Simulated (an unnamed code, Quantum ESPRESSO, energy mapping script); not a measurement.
## CuF2 monolayer: J from the energies of magnetic orders

How strongly do the moments of CuF2 monolayer couple under PBE+U (6.6 eV), QE, GBRV? The plan is to run several orders and fit a Heisenberg model.

Calculated with Quantum ESPRESSO 7.5; PBE with U = 6.6 eV on Cu d, ortho-atomic projectors; plane waves, U on orthogonalised atomic orbitals unless named otherwise, collinear spin, no spin–orbit coupling.

## Step 1: Set-up

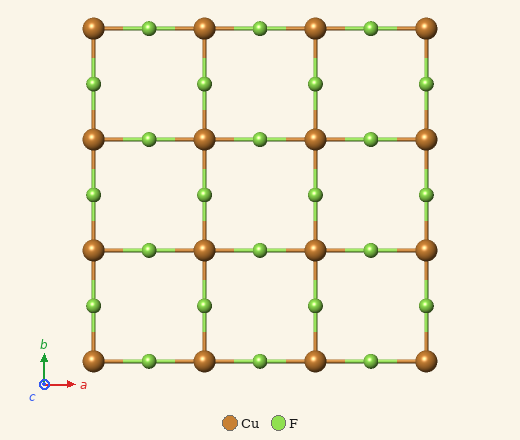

The starting structure, seen from above (copper orange, fluorine green). 3×3×1 cells are drawn. Some periodic images of atoms are drawn too.

The cell holds 3 atoms: 1 Cu and 2 F. Its edges and angles: a = 3.733 Å, b = 3.733 Å, c = 15.000 Å, α = 90.0°, β = 90.0°, γ = 90.0°. It derives from CuF2. one layer cut from the bulk crystal, unrelaxed, 15 A of vacuum. Vacuum lies along c.

As a file:

```cif
data_structure
_symmetry_space_group_name_H-M 'P 1'
_symmetry_Int_Tables_number 1
_cell_length_a 3.7328
_cell_length_b 3.7328
_cell_length_c 15.0000
_cell_angle_alpha 90.000
_cell_angle_beta 90.000
_cell_angle_gamma 90.000
_cell_volume 209.01
loop_
_atom_site_label
_atom_site_type_symbol
_atom_site_fract_x
_atom_site_fract_y
_atom_site_fract_z
_atom_site_occupancy
Cu1 Cu 0.00000 0.00000 0.50000 1
F2 F 0.50000 0.00000 0.50000 1
F3 F 0.00000 0.50000 0.50000 1
```

The cell comes from a database of computed structures, and need not be the one that the compound takes in experiment.

The U corrects the self-interaction that lets semilocal functionals spread d and f electrons too far. Its value here is typed, not computed. These runs use Quantum ESPRESSO.

## Step 2: Which atoms carry moments

One run in the crystal's own cell, under PBE with U = 4.8 eV on Cu d, ortho-atomic projectors, Quantum ESPRESSO with GBRV potentials, shows which elements keep a moment. Transition or f elements with 0.3 μB or more enter the spin model; moments induced on other atoms do not.

pw.in

```
&control
  calculation = 'scf'
  prefix = 'pw'
  outdir = './tmp/'
  pseudo_dir = './pseudo/'
  verbosity = 'low'
/
&system
  ibrav = 0
  nat = 3
  ntyp = 2
  ecutwfc = 45
  ecutrho = 360
  nbnd = 26
  occupations = 'smearing'
  smearing = 'fd'
  degauss = 0.00367493
  nspin = 2
  starting_magnetization(1) = 0.0526
/
&electrons
  conv_thr = 7.5e-09
  electron_maxstep = 120
  mixing_beta = 0.3
  mixing_mode = 'plain'
/
ATOMIC_SPECIES
  Cu 63.5460 Cu.upf
  F 18.9984 F.upf
CELL_PARAMETERS angstrom
  3.73279800 0.00000000 0.00000000
  0.00000000 3.73279800 0.00000000
  0.00000000 0.00000000 15.00000000
ATOMIC_POSITIONS crystal
  Cu 0.00000000 0.00000000 0.50000000
  F 0.50000000 0.00000000 0.50000000
  F 0.00000000 0.50000000 0.50000000
K_POINTS automatic
  7 7 1 0 0 0
HUBBARD {ortho-atomic}
U Cu-3d 4.8
```

Command:

```console
> OMP_NUM_THREADS=1 mpirun -n 8 pw.x -nk 8 -in pw.in > pw.out
```

The program printed:

```text
Program PWSCF v.7.5 starts
[...]
unit-cell volume          =    1410.4472 (a.u.)^3
     number of atoms/cell      =            3
[...]
number of electrons       =        33.00
     number of Kohn-Sham states=           26
     kinetic-energy cutoff     =      45.0000  Ry
     charge density cutoff     =     360.0000  Ry
     scf convergence threshold =      7.5E-09
[...]
Exchange-correlation=  SLA  PW   PBX  PBC
[...]
Hubbard projectors: ortho-atomic
     Hubbard parameters of DFT+U (Dudarev formulation) in eV:
[...]
atomic species   magnetization
[...]
16 Sym. Ops., with inversion, found
[...]
number of k points=    10  Fermi-Dirac smearing, width (Ry)=  0.0037
[...]
Number of occupied Hubbard levels =    8.0000
     Atomic wfc used for Hubbard projectors are orthogonalized
[...]
iteration #  1     ecut=    45.00 Ry     beta= 0.30
[...]
Number of occupied Hubbard levels =    8.9453
[...]
total energy              =    -500.83435678 Ry
     estimated scf accuracy    <       0.42123115 Ry
     total magnetization       =     0.84 Bohr mag/cell
     absolute magnetization    =     0.97 Bohr mag/cell
     iteration #  2     ecut=    45.00 Ry     beta= 0.30
[...]
total energy              =    -500.93396456 Ry
     estimated scf accuracy    <       0.03671965 Ry
     total magnetization       =     0.90 Bohr mag/cell
     absolute magnetization    =     0.93 Bohr mag/cell
     iteration #  3     ecut=    45.00 Ry     beta= 0.30
[...]
total energy              =    -500.93800568 Ry
     estimated scf accuracy    <       0.01940110 Ry
     total magnetization       =     0.97 Bohr mag/cell
     absolute magnetization    =     1.00 Bohr mag/cell
[...]
total energy              =    -500.94076819 Ry
[...]
iteration # 12     ecut=    45.00 Ry     beta= 0.30
[...]
total energy              =    -500.94076823 Ry
     estimated scf accuracy    <          8.9E-09 Ry
     total magnetization       =     1.00 Bohr mag/cell
     absolute magnetization    =     1.05 Bohr mag/cell
     iteration # 13     ecut=    45.00 Ry     beta= 0.30
[...]
Magnetic moment per site  (integrated on atomic sphere of radius R)
     atom   1 (R=0.206)  charge= 16.1488  magn=  0.8121
     atom   2 (R=0.206)  charge=  6.2575  magn=  0.0829
     atom   3 (R=0.206)  charge=  6.2575  magn=  0.0829
     End of self-consistent calculation
     =================== HUBBARD OCCUPATIONS ===================
     ------------------------ ATOM    1 ------------------------
     Tr[ns(  1)] (up, down, total) =   4.95718  4.14984  9.10702
     Atomic magnetic moment for atom   1 =   0.80734
     SPIN  1
     eigenvalues:
       0.977  0.994  0.994  0.995  0.996
     eigenvectors (columns):
      -1.000  0.000  0.000  0.000  0.000
      -0.000 -0.212 -0.977  0.000  0.000
[...]
occupation matrix ns (before diag.):
[...]
SPIN  2
     eigenvalues:
[...]
eigenvectors (columns):
[...]
occupation matrix ns (before diag.):
[...]
0.000  0.000  0.000  0.200 -0.000
       0.000  0.000  0.000 -0.000  0.994
     Number of occupied Hubbard levels =    9.1070
 ------ SPIN UP ------------
          k = 0.0000 0.0000 0.0000 (  7213 PWs)   bands (ev):
  -117.0944 -74.9061 -74.9061 -73.5558 -26.6862 -26.0445  -9.4448  -9.3237
    -9.2392  -9.2392  -8.9053  -8.9053  -8.4912  -7.8386  -6.7094  -6.4741
    -6.4741  -0.4511   1.2883   1.6475   3.2170   3.3733   6.2064   6.3265
     8.2360   9.9117
          k = 0.0000 0.1429 0.0000 (  7223 PWs)   bands (ev):
[...]
7.8876   8.5484
          k = 0.0000 0.2857 0.0000 (  7211 PWs)   bands (ev):
[...]
7.1216   7.3398
[...]
------ SPIN DOWN ----------
[...]
k = 0.2857 0.4286 0.0000 (  7173 PWs)   bands (ev):
[...]
6.5505   7.0067
          k = 0.4286 0.4286 0.0000 (  7154 PWs)   bands (ev):
[...]
-9.3445  -9.0275  -9.0133  -7.1821  -6.2395  -5.9542  -5.9058  -5.6973
    -1.0287   3.1803   3.9174   5.3967   5.6435   5.8497   5.9170   6.8722
     6.9301   7.0054
     the Fermi energy is    -3.9279 ev
!    total energy              =    -500.94076829 Ry
     estimated scf accuracy    <          9.7E-10 Ry
     smearing contrib. (-TS)   =      -0.00000056 Ry
     internal energy E=F+TS    =    -500.94076773 Ry
     The total energy is F=E-TS. E is the sum of the following terms:
     one-electron contribution =   -1467.74504345 Ry
     hartree contribution      =     736.96932760 Ry
     xc contribution           =     -57.47079782 Ry
     ewald contribution        =     287.26152394 Ry
     Hubbard energy            =       0.04422200 Ry
     total magnetization       =     1.00 Bohr mag/cell
     absolute magnetization    =     1.05 Bohr mag/cell
     convergence has been achieved in  13 iterations
=------------------------------------------------------------------------------=
   JOB DONE.
=------------------------------------------------------------------------------=
```

Wall time 16 s (8 MPI ranks of Arm Neoverse V2, shared host); peak memory 1.7 GiB.

Spin moment in the sphere by atom:

```csv
atom,spin moment in the sphere (μB)
Cu1,0.812
F2,0.083
F3,0.083
```

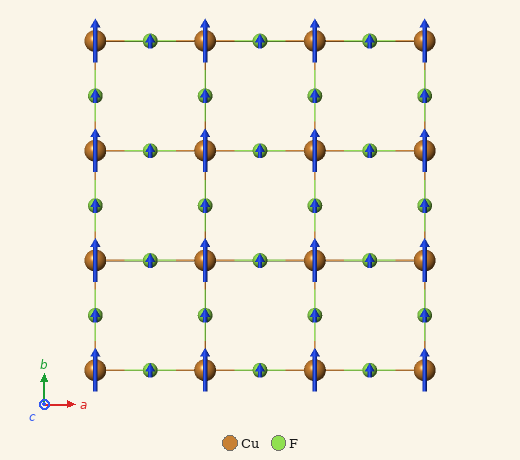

Spin moment in the sphere as arrows, the longest 0.812 μB. Up and down stand for the sign. Arrows give size and sign along the axis of quantisation, drawn up and down the page. Each arrow also spans its atom, so small moments look longer than they are. 3×3×1 cells are drawn. Some periodic images of atoms are drawn too.

The run ends ferromagnetic; Cu carries the moments.

## Step 3: Order 1: parallel, cell A of 6 atoms

The parallel order is the zero of energy for this cell and mesh.

The potential files are GBRV's for PBE; pw.x takes the functional from them.

pw.in

```
&control
  calculation = 'scf'
  prefix = 'pw'
  outdir = './tmp/'
  pseudo_dir = './pseudo/'
  verbosity = 'low'
/
&system
  ibrav = 0
  nat = 6
  ntyp = 2
  ecutwfc = 45
  ecutrho = 360
  nbnd = 47
  occupations = 'smearing'
  smearing = 'fd'
  degauss = 0.00367493
  nspin = 2
  starting_magnetization(1) = 0.0526
/
&electrons
  conv_thr = 1.5e-08
  electron_maxstep = 120
  mixing_beta = 0.3
  mixing_mode = 'plain'
/
ATOMIC_SPECIES
  Cu 63.5460 Cu.upf
  F 18.9984 F.upf
CELL_PARAMETERS angstrom
  3.73279800 0.00000000 0.00000000
  0.00000000 7.46559600 0.00000000
  0.00000000 0.00000000 15.00000000
ATOMIC_POSITIONS crystal
  Cu 0.00000000 0.00000000 0.50000000
  Cu 0.00000000 0.50000000 0.50000000
  F 0.50000000 0.00000000 0.50000000
  F 0.50000000 0.50000000 0.50000000
  F 0.00000000 0.25000000 0.50000000
  F 0.00000000 0.75000000 0.50000000
K_POINTS automatic
  7 4 1 0 0 0
HUBBARD {ortho-atomic}
U Cu-3d 6.6
```

Command:

```console
> OMP_NUM_THREADS=1 mpirun -n 8 pw.x -nk 4 -in pw.in > pw.out
```

The program printed:

```text
[banner, memory and clock lines left out]
Program PWSCF v.7.5 starts
[...]
unit-cell volume          =    2820.8944 (a.u.)^3
     number of atoms/cell      =            6
[...]
number of electrons       =        66.00
     number of Kohn-Sham states=           47
     kinetic-energy cutoff     =      45.0000  Ry
     charge density cutoff     =     360.0000  Ry
     scf convergence threshold =      1.5E-08
[...]
Exchange-correlation=  SLA  PW   PBX  PBC
[...]
Hubbard projectors: ortho-atomic
     Hubbard parameters of DFT+U (Dudarev formulation) in eV:
[...]
atomic species   magnetization
[...]
8 Sym. Ops., with inversion, found
[...]
number of k points=    12  Fermi-Dirac smearing, width (Ry)=  0.0037
[...]
Number of occupied Hubbard levels =   16.0000
     Atomic wfc used for Hubbard projectors are orthogonalized
[...]
iteration #  1     ecut=    45.00 Ry     beta= 0.30
[...]
Number of occupied Hubbard levels =   17.9064
[...]
total energy              =   -1001.63117565 Ry
     estimated scf accuracy    <       0.78873456 Ry
     total magnetization       =     1.94 Bohr mag/cell
     absolute magnetization    =     2.21 Bohr mag/cell
     iteration #  2     ecut=    45.00 Ry     beta= 0.30
[...]
total energy              =   -1001.83815251 Ry
     estimated scf accuracy    <       0.07665036 Ry
     total magnetization       =     2.00 Bohr mag/cell
     absolute magnetization    =     2.08 Bohr mag/cell
     iteration #  3     ecut=    45.00 Ry     beta= 0.30
[...]
total energy              =   -1001.84646545 Ry
     estimated scf accuracy    <       0.03978784 Ry
     total magnetization       =     2.00 Bohr mag/cell
     absolute magnetization    =     2.08 Bohr mag/cell
     iteration #  4     ecut=    45.00 Ry     beta= 0.30
[...]
total energy              =   -1001.84801408 Ry
     estimated scf accuracy    <       0.00988167 Ry
     total magnetization       =     2.00 Bohr mag/cell
     absolute magnetization    =     2.10 Bohr mag/cell
     iteration #  5     ecut=    45.00 Ry     beta= 0.30
[...]
total energy              =   -1001.84997628 Ry
     estimated scf accuracy    <       0.00019064 Ry
     total magnetization       =     2.00 Bohr mag/cell
     absolute magnetization    =     2.10 Bohr mag/cell
     iteration #  6     ecut=    45.00 Ry     beta= 0.30
[...]
total energy              =   -1001.85008597 Ry
     estimated scf accuracy    <       0.00013187 Ry
     total magnetization       =     2.00 Bohr mag/cell
     absolute magnetization    =     2.10 Bohr mag/cell
     iteration #  7     ecut=    45.00 Ry     beta= 0.30
[...]
total energy              =   -1001.85011352 Ry
     estimated scf accuracy    <       0.00001908 Ry
     total magnetization       =     2.00 Bohr mag/cell
     absolute magnetization    =     2.10 Bohr mag/cell
     iteration #  8     ecut=    45.00 Ry     beta= 0.30
[...]
total energy              =   -1001.85011360 Ry
     estimated scf accuracy    <       0.00000687 Ry
     total magnetization       =     2.00 Bohr mag/cell
     absolute magnetization    =     2.10 Bohr mag/cell
     iteration #  9     ecut=    45.00 Ry     beta= 0.30
[...]
total energy              =   -1001.85011565 Ry
     estimated scf accuracy    <       0.00001193 Ry
     total magnetization       =     2.00 Bohr mag/cell
     absolute magnetization    =     2.11 Bohr mag/cell
     iteration # 10     ecut=    45.00 Ry     beta= 0.30
[...]
total energy              =   -1001.85011878 Ry
     estimated scf accuracy    <       0.00000029 Ry
     total magnetization       =     2.00 Bohr mag/cell
     absolute magnetization    =     2.11 Bohr mag/cell
     iteration # 11     ecut=    45.00 Ry     beta= 0.30
[...]
total energy              =   -1001.85011902 Ry
     estimated scf accuracy    <       0.00000003 Ry
     total magnetization       =     2.00 Bohr mag/cell
     absolute magnetization    =     2.11 Bohr mag/cell
     iteration # 12     ecut=    45.00 Ry     beta= 0.30
[...]
total energy              =   -1001.85011912 Ry
     estimated scf accuracy    <       0.00000002 Ry
     total magnetization       =     2.00 Bohr mag/cell
     absolute magnetization    =     2.11 Bohr mag/cell
     iteration # 13     ecut=    45.00 Ry     beta= 0.30
[...]
Magnetic moment per site  (integrated on atomic sphere of radius R)
     atom   1 (R=0.206)  charge= 16.1450  magn=  0.8343
     atom   2 (R=0.206)  charge= 16.1450  magn=  0.8343
     atom   3 (R=0.206)  charge=  6.2618  magn=  0.0709
     atom   4 (R=0.206)  charge=  6.2618  magn=  0.0709
     atom   5 (R=0.206)  charge=  6.2618  magn=  0.0709
[...]
-0.000  0.993 -0.000  0.000  0.000
      -0.000 -0.000  0.993  0.000  0.000
       0.000  0.000  0.000  0.172 -0.000
       0.000  0.000  0.000 -0.000  0.995
     Number of occupied Hubbard levels =   18.1784
 ------ SPIN UP ------------
          k = 0.0000 0.0000 0.0000 ( 14385 PWs)   bands (ev):
  -117.1209-117.1209 -74.9535 -74.9529 -74.9528 -74.9528 -73.5419 -73.5419
   -26.6219 -26.3103 -26.0704 -26.0076 -12.6525 -10.7452 -10.3705 -10.3187
   -10.2323  -9.8047  -9.8047  -9.7985  -9.4742  -9.3474  -9.1642  -9.1642
    -8.8526  -7.7824  -7.2031  -7.0553  -6.9331  -6.6441  -6.3994  -6.3994
    -6.3443  -6.1980  -0.4515   1.2947   1.6422   2.2925   2.8456   3.2176
     3.3717   3.6233   4.1818   4.3454   4.6106   5.3693   6.0931
          k = 0.0000 0.1250 0.0000 ( 14414 PWs)   bands (ev):
  -117.1209-117.1209 -74.9534 -74.9529 -74.9529 -74.9529 -73.5419 -73.5419
   -26.5826 -26.3673 -26.0506 -26.0110 -12.4185 -10.8675 -10.6997 -10.4385
   -10.2576  -9.8996  -9.8038  -9.7994  -9.4751  -9.4628  -9.1050  -8.8882
    -8.4951  -7.6668  -7.2885  -7.2612  -6.7943  -6.6138  -6.4640  -6.4034
    -6.3707  -6.2283  -0.1763   1.4292   1.5592   1.8178   2.4097   3.1820
     3.3505   3.5566   4.2450   4.4368   5.3634   5.3787   6.0375
          k = 0.0000-0.2500 0.0000 ( 14430 PWs)   bands (ev):
  -117.1209-117.1209 -74.9532 -74.9532 -74.9529 -74.9528 -73.5419 -73.5419
   -26.4820 -26.4820 -26.0244 -26.0244 -11.7692 -11.7692 -10.5797 -10.5796
   -10.0944 -10.0944  -9.8016  -9.8016  -9.4754  -9.4754  -8.9855  -8.9855
[...]
3.7366   3.7366   4.0794   4.0794   6.1507   6.1509   6.2475
          k = 0.1429 0.0000 0.0000 ( 14379 PWs)   bands (ev):
  -117.1209-117.1208 -74.9534 -74.9530 -74.9530 -74.9528 -73.5419 -73.5419
[...]
3.6125   3.8284   4.3850   4.5657   4.8231   5.5318   6.3079
          k = 0.1429 0.1250 0.0000 ( 14403 PWs)   bands (ev):
  -117.1209-117.1209 -74.9534 -74.9530 -74.9530 -74.9529 -73.5419 -73.5419
[...]
3.5209   3.7942   4.3853   4.6507   5.5521   5.5888   6.2515
          k = 0.1429-0.2500 0.0000 ( 14408 PWs)   bands (ev):
  -117.1209-117.1209 -74.9532 -74.9532 -74.9530 -74.9530 -73.5419 -73.5419
[...]
3.8966   3.8966   4.3087   4.3087   6.2946   6.3462   6.3465
          k = 0.2857 0.0000 0.0000 ( 14387 PWs)   bands (ev):
  -117.1209-117.1208 -74.9535 -74.9533 -74.9533 -74.9528 -73.5419 -73.5418
[...]
4.2644   4.4354   4.9937   5.2233   5.4571   5.8753   6.0054
          k = 0.2857 0.1250 0.0000 ( 14389 PWs)   bands (ev):
  -117.1209-117.1208 -74.9534 -74.9533 -74.9533 -74.9529 -73.5419 -73.5418
[...]
4.0651   4.4384   4.7924   5.2732   6.0325   6.0919   6.1046
          k = 0.2857-0.2500 0.0000 ( 14406 PWs)   bands (ev):
  -117.1209-117.1208 -74.9533 -74.9533 -74.9531 -74.9531 -73.5419 -73.5419
[...]
4.3418   4.3418   4.9358   4.9358   6.2161   6.2161   6.4782
          k = 0.4286 0.0000 0.0000 ( 14343 PWs)   bands (ev):
  -117.1209-117.1208 -74.9535 -74.9535 -74.9535 -74.9528 -73.5419 -73.5418
[...]
4.2865   5.2062   5.2370   5.3786   5.8101   5.9973   6.0017
          k = 0.4286 0.1250 0.0000 ( 14347 PWs)   bands (ev):
[...]
k = 0.4286-0.2500 0.0000 ( 14326 PWs)   bands (ev):
[...]
------ SPIN DOWN ----------
          k = 0.0000 0.0000 0.0000 ( 14385 PWs)   bands (ev):
[...]
k = 0.0000 0.1250 0.0000 ( 14414 PWs)   bands (ev):
[...]
k = 0.0000-0.2500 0.0000 ( 14430 PWs)   bands (ev):
[...]
k = 0.1429 0.0000 0.0000 ( 14379 PWs)   bands (ev):
[...]
k = 0.1429 0.1250 0.0000 ( 14403 PWs)   bands (ev):
[...]
k = 0.1429-0.2500 0.0000 ( 14408 PWs)   bands (ev):
[...]
k = 0.2857 0.0000 0.0000 ( 14387 PWs)   bands (ev):
[...]
k = 0.2857 0.1250 0.0000 ( 14389 PWs)   bands (ev):
  -115.8333-115.8332 -73.3803 -73.3801 -73.3801 -73.3797 -72.9877 -72.9877
[...]
3.9839   4.4296   4.7206   5.2802   6.0190   6.0411   6.0474
          k = 0.2857-0.2500 0.0000 ( 14406 PWs)   bands (ev):
  -115.8333-115.8333 -73.3801 -73.3801 -73.3800 -73.3800 -72.9877 -72.9877
[...]
4.2659   4.2659   4.9267   4.9267   6.1689   6.1689   6.4640
          k = 0.4286 0.0000 0.0000 ( 14343 PWs)   bands (ev):
  -115.8333-115.8332 -73.3804 -73.3804 -73.3803 -73.3796 -72.9877 -72.9877
[...]
4.2353   5.1331   5.1595   5.3542   5.7671   5.9335   5.9973
          k = 0.4286 0.1250 0.0000 ( 14347 PWs)   bands (ev):
  -115.8333-115.8332 -73.3804 -73.3803 -73.3803 -73.3797 -72.9877 -72.9877
[...]
-1.8530  -0.6441   2.3046   2.7223   3.1294   3.5274   3.6834   4.2840
     4.3449   4.9991   5.2996   5.3102   5.3262   5.5101   5.9263
          k = 0.4286-0.2500 0.0000 ( 14326 PWs)   bands (ev):
  -115.8332-115.8332 -73.3804 -73.3803 -73.3800 -73.3800 -72.9877 -72.9877
   -26.0338 -26.0338 -25.8851 -25.8851 -10.9428 -10.9428 -10.3686 -10.3686
    -9.6674  -9.6674  -9.4084  -9.4084  -8.9646  -8.9646  -7.8723  -7.8723
    -6.6471  -6.6471  -6.5723  -6.5723  -6.1157  -6.1157  -5.8761  -5.8761
    -1.2003  -1.2003   2.7539   2.7539   2.9218   2.9218   4.1808   4.1808
     4.7139   4.7139   4.7518   4.7519   5.7626   5.7626   5.7964
     the Fermi energy is    -3.6630 ev
!    total energy              =   -1001.85011913 Ry
     estimated scf accuracy    <          4.1E-09 Ry
     smearing contrib. (-TS)   =      -0.00000000 Ry
     internal energy E=F+TS    =   -1001.85011913 Ry
     The total energy is F=E-TS. E is the sum of the following terms:
     one-electron contribution =   -2935.57673144 Ry
     hartree contribution      =    1474.06243615 Ry
     xc contribution           =    -114.96774383 Ry
     ewald contribution        =     574.52304787 Ry
     Hubbard energy            =       0.10887212 Ry
     total magnetization       =     2.00 Bohr mag/cell
     absolute magnetization    =     2.11 Bohr mag/cell
     convergence has been achieved in  13 iterations
```

Run time: 47 s. Hardware: 8 MPI ranks; peak memory 2.5 GiB.

Spin moment in the sphere by atom:

```csv
atom,spin moment in the sphere (μB)
Cu1,0.834
Cu2,0.834
F3,0.071
F4,0.071
F5,0.071
F6,0.071
```

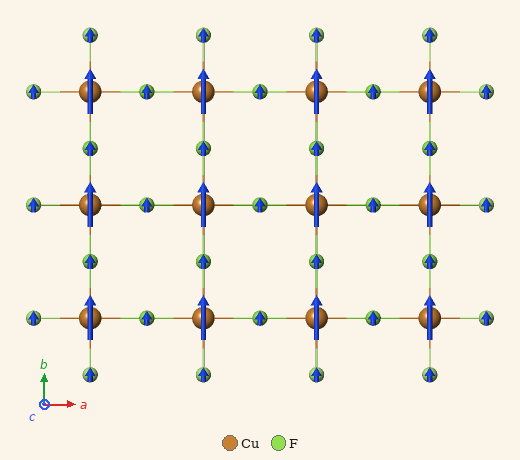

Spin moment in the sphere as arrows, the longest 0.834 μB. Up and down stand for the sign. Arrows give size and sign along the axis of quantisation, drawn up and down the page. Each arrow also spans its atom, so small moments look longer than they are. 3×1×1 cells are drawn. Some periodic images of atoms are drawn too.

The run ends ferromagnetic.

[end of part 1 of 3]

[Logs and program files are shortened in this print: banners, set-up blocks, solver, clock and traceback lines can be left out without a mark of their own.]

[Logs are printed without paths, hosts, clocks, repeated set-up lines and the standing remarks that a program may print on its own settings, such as how far it seeks lower states.]

[Hosts, paths, dates, database ids (printed as entryN), source tags and the programs' standing remarks are cut or masked in the printed files.]

[Where a cell is said to come from a database of computed structures, the database is the Materials Project.]
